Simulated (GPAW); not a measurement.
**TaN: plasmons and their dispersion**

Aim: the loss function of TaN against energy and momentum transfer, as electron energy-loss or inelastic X-ray scattering sees it.

Program: GPAW 26.7.0. Level of theory: DFT, LDA, plane-wave PAW (GPAW data sets), scalar-relativistic, RPA, finite momentum transfer. Results are calculated unless marked as measured.

### Step 1. The structure

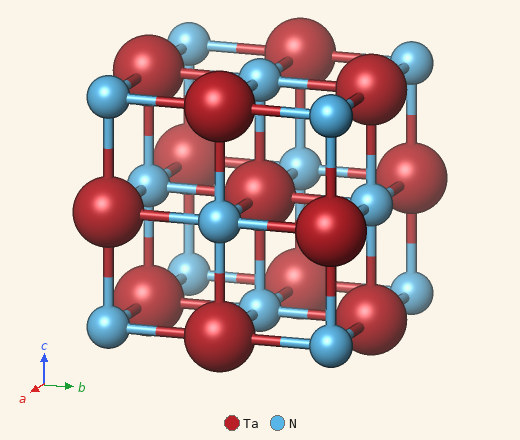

The cell as given, slightly off an axis (tantalum red, nitrogen blue). This picture shows the conventional cell, with its axes. Some periodic images of atoms are drawn too.

### Step 2. Ground state

The self-consistent density comes first; it also tells whether there is a gap, which decides the occupations and the need for a Drude term.

This step: DFT, LDA, plane-wave PAW (GPAW data sets), scalar-relativistic, ground state (GPAW 26.7.0).

gs.py

```python
from ase import Atoms
from ase.dft.bandgap import bandgap
from gpaw import GPAW, PW, FermiDirac

atoms = Atoms(['Ta', 'N'],
              cell=[[0.000000000000, 2.179000000000, 2.179000000000],
                    [2.179000000000, 0.000000000000, 2.179000000000],
                    [2.179000000000, 2.179000000000, 0.000000000000]],
              scaled_positions=[[0.500000000000, 0.500000000000, 0.500000000000],
                                [0.000000000000, 0.000000000000, 0.000000000000]],
              pbc=[True, True, True])
atoms.calc = GPAW(mode=PW(500), xc='LDA', kpts={'size': (9, 9, 9), 'gamma': True},
                  occupations=FermiDirac(0.05), maxiter=150, txt='gs.txt')
print('energy (eV)', atoms.get_potential_energy())
print('Fermi level (eV)', atoms.calc.get_fermi_level())
print('valence electrons', atoms.calc.get_number_of_electrons())
print('gap (eV)', bandgap(atoms.calc, output=None)[0])
print('direct gap (eV)', bandgap(atoms.calc, direct=True, output=None)[0])
atoms.calc.write('gs.gpw')
```

Command:

```bash
$ OMP_NUM_THREADS=1 python gs.py
```

Numbers of over 12 decimals in the logs are rounded to 6 here.

The program printed:

```text
__  _  _
 | _ |_)|_||  |
 |__||  | ||/\| - 26.7.0

Versions:
  Python: 3.12.14
  ASE:    3.29.0
  Numpy:  2.5.5
  Scipy:  1.18.1
  Libxc:  7.0.0

Input parameters:
  mode=PW(ecut=500.0),
  kpts=MonkhorstPack(size=(9, 9, 9), gamma=True),
  maxiter=150,
  occupations=Occupations(name='fermi-dirac', width=0.05, fixmagmom=False),
  xc=XC(name='LDA')

Diagonalizing LCAO Hamiltonian
Converting LCAO to pw mode

[...]
| band index |      eig [eV] | occ [0-2] |
|          0 |       -53.577 |     2.000 |
|        ... |               |           |
|          3 |       -20.011 |     2.000 |
|          4 |        -3.248 |     2.000 |
[...]
|         13 |        17.533 |     0.000 |
|         14 |        40.360 |     0.000 |

No gap
No difference between direct/indirect transitions

--- standard output ---
energy (eV) -21.775251
Fermi level (eV) 15.532942
valence electrons 18.0
gap (eV) 0.0
direct gap (eV) 0.0
[key lines of the parts left out:]
Converged in 8 steps
Free energy:     -21.779216
dipole moment: (-10.829004, -10.829004, -10.829004)  # |e|*Ang
```

Elapsed: 4.9 s, on 1 thread of Arm Neoverse V2, shared host; peak memory 0.13 GiB.

Read-outs, printed or worked out from the files:

| Item | Value |
| --- | --- |
| energy | -21.78 eV |
| Fermi energy | 15.53 eV |
| electrons | 18 |

There are states at the Fermi level within the smearing, so the occupations stay smeared.

### Step 3. Bands for the response

At the fixed density, many empty bands are solved on the mesh of the response, since the spectrum sums over them.

This step: DFT, LDA, plane-wave PAW (GPAW data sets), scalar-relativistic, bands at fixed density (GPAW 26.7.0).

nscf.py

```python
from ase.dft.bandgap import bandgap
from gpaw import GPAW, FermiDirac

calc = GPAW('gs.gpw').fixed_density(kpts={'size': (14, 14, 14), 'gamma': True}, nbands=33, convergence={'bands': 27},
                                    occupations=FermiDirac(0.05), txt='nscf.txt')
print('gap (eV)', bandgap(calc, output=None)[0])
print('direct gap (eV)', bandgap(calc, direct=True, output=None)[0])
print('top band over the Fermi level (eV)', min(calc.get_eigenvalues(kpt=k)[26] for k in range(len(calc.get_ibz_k_points()))) - calc.get_fermi_level())
calc.write('full.gpw', mode='all')
```

Command:

```bash
$ OMP_NUM_THREADS=1 python nscf.py
```

The program printed:

```text
Diagonalizing LCAO Hamiltonian
Converting LCAO to pw mode
convergence criteria:
- Maximum integral of absolute [eigenst]ate change: 4e-08 eV^2 / valence electron
maximum number of iterations: 150

SCF iterations
|iter     |      energy | eigst |  dens |
|iter:   1||             | +3.08 |       |
|iter:   2||             | +1.10 |       |
|iter:   3||             | -0.72 |       |
|iter:   4||             | -2.27 |       |
|iter:   5||             | -4.00 |       |
|iter:   6||             | -5.50 |       |
|iter:   7||             | -6.98 |       |
|iter:   8||             | -7.77c|       |
SCF steps: 8
  __  _  _
 | _ |_)|_||  |
 |__||  | ||/\| - 26.7.0

Versions:
  Python: 3.12.14
  ASE:    3.29.0
  Numpy:  2.5.5
  Scipy:  1.18.1
  Libxc:  7.0.0

Input parameters:
  mode=PW(ecut=500.0),
  convergence={'bands': 27},
  gpts=array([16, 16, 16]),
  kpts=MonkhorstPack(size=(14, 14, 14), gamma=True),
  maxiter=150,
  nbands=33,
  occupations=Occupations(name='fermi-dirac', width=0.05, fixmagmom=False),
  parallel={},
  xc=XC(name='LDA')

--- standard output ---
gap (eV) 0.0
direct gap (eV) 0.0
top band over the Fermi level (eV) 36.332366
```

Elapsed: 21 s, on 1 thread; peak memory 0.17 GiB.

### Step 4. Loss at finite momentum

The inverse dielectric function at finite momentum is what electrons and inelastic X-rays measure.

This step: DFT, LDA, plane-wave PAW (GPAW data sets), scalar-relativistic, RPA, finite momentum transfer (GPAW 26.7.0).

eels.py

```python
import numpy as np
from gpaw.response.df import DielectricFunction

df = DielectricFunction('full.gpw', frequencies={'type': 'nonlinear', 'domega0': 0.03, 'omega2': 8},
                        ecut=50,
                        eta=0.15,
                        nbands=27,
                        txt='df.txt')
for i, q_c in enumerate([[0.0714285714, 0.0000000000, 0.0000000000], [0.1428571429, 0.0000000000, 0.0000000000], [0.2142857143, 0.0000000000, 0.0000000000], [0.2857142857, 0.0000000000, 0.0000000000], [0.3571428571, 0.0000000000, 0.0000000000], [0.4285714286, 0.0000000000, 0.0000000000]]):
    df.get_eels_spectrum(xc='RPA', q_c=np.array(q_c), filename=f'eels_{i}.csv')
```

Command:

```bash
$ OMP_NUM_THREADS=1 python eels.py
```

The program printed:

```text
Using integrator: PointIntegrator
NonLinearFrequencyDescriptor(from 0.000 to 113.258 eV, 551 points)
Nonperiodic BCs:  [False False False]
Using integrator: PointIntegrator
NonLinearFrequencyDescriptor(from 0.000 to 113.258 eV, 551 points)
Nonperiodic BCs:  [False False False]
Using integrator: PointIntegrator

Calculating chi0 body with:
    Ground state adapter containing:
    Number of spins: 1
    Number of kpoints: 2744
    Number of irreducible kpoints: 104
    Number of completely occupied states: 8
    Number of partially occupied states: 13

    Linear response parametrization:
    q_c: [0.0714285714, 0.0, 0.0]
    Number of frequency points: 551
    Planewave cutoff: 50.0
    Number of bands: 27
    Number of planewaves: 15
    Broadening (eta): 0.15

Integrating chi0 body.

Symmetries of q_c:
    Direct symmetries (Uq -> q): 6
    Indirect symmetries (TUq -> q): 0
In total 6 allowed symmetries.

560 groups of equivalent kpoints. 79.591837% reduction.

Integral kind: spectral function
```

Elapsed: 50 s, on 1 thread; peak memory 0.22 GiB.

This step gave:

```
centre of weight of the strongest loss peak in the window : 26.23 eV
```

The loss function −Im 1/ε(q,E) has structure finer than the step of the table below, so its rows give means over 2.5 eV, whole bins alone (the curve runs from 0 to 36 eV). Peaks (eV: height): q = 0.18 Å⁻¹ 19.81: 1.11, 25.29: 2.22, 28.00: 1.79; q = 0.36 Å⁻¹ 26.10: 2.07, 28.00: 1.65; q = 0.54 Å⁻¹ 4.75: 0.333, 26.27: 1.81, 28.55: 1.60; q = 0.71 Å⁻¹ 29.11: 1.54; q = 0.89 Å⁻¹ 20.82: 0.833, 26.10: 1.21, 29.49: 1.47.

The momentum lies along (-0.58, 0.58, 0.58); shown as far as the bands summed reach, 36 eV; sum at mesh points, not converged in k. The loss function −Im 1/ε(q,E) by energy loss; means over each step:

```csv
energy loss (eV),q = 0.18 Å⁻¹,q = 0.36 Å⁻¹,q = 0.54 Å⁻¹,q = 0.71 Å⁻¹,q = 0.89 Å⁻¹,q = 1.07 Å⁻¹
2.5,0.0327,0.0247,0.0299,0.0338,0.0343,0.0321
5.0,0.194,0.190,0.166,0.140,0.114,0.0901
7.5,0.118,0.110,0.102,0.0964,0.0991,0.102
10.0,0.145,0.146,0.148,0.140,0.126,0.121
12.5,0.164,0.174,0.178,0.179,0.179,0.179
15.0,0.357,0.375,0.388,0.398,0.417,0.432
17.5,0.666,0.626,0.600,0.563,0.516,0.471
20.0,0.921,0.879,0.852,0.841,0.780,0.653
22.5,0.917,0.984,0.946,0.843,0.740,0.640
25.0,1.87,1.63,1.35,1.14,1.00,0.916
27.5,1.54,1.53,1.48,1.34,1.09,0.856
30.0,1.10,1.13,1.18,1.29,1.25,1.11
32.5,0.781,0.766,0.754,0.807,0.840,0.855
```

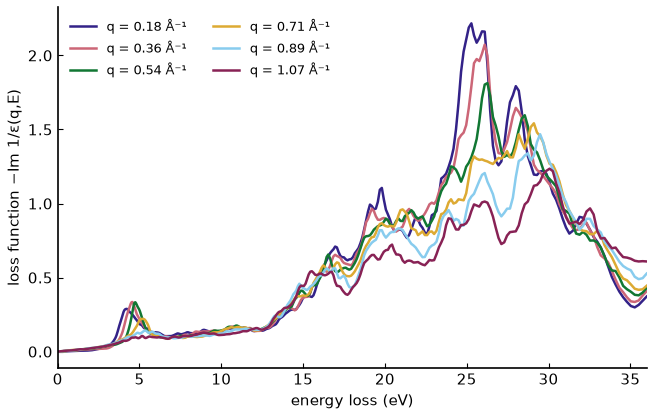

Loss function −Im 1/ε(q,E) against energy loss.

### Step 5. Summary of results

| Quantity | Value |
| --- | --- |
| centre of weight of the strongest loss peak in the window (loss at finite momentum, q = 0.18 per Å) | 26.2 eV |

In words: At q = 0.18 Å⁻¹ the loss function has distinct maxima near 19.8 eV, 25.2 eV, 28.0 eV and 32.0 eV. Loss at finite momentum: the centre of weight of the main loss peak, taken over the points above half height, moves from 26.2 eV at q = 0.18 Å⁻¹ to 27.0 eV at 0.54 Å⁻¹. Heights and fine structure depend on the k-mesh and the broadening typed. Spin-orbit coupling is left out although heavy atoms are present. The window ends at 36 eV, and stronger loss can lie above it. 

[Machine, clock and banner lines and Python warnings are left out of the logs.]

[Logs are printed without paths, hosts, clocks, repeated set-up lines and the standing remarks that a program may print on its own settings, such as how far it seeks lower states.]

[Hosts, paths, dates, database ids (printed as entryN), source tags and the programs' standing remarks are cut or masked in the printed files.]
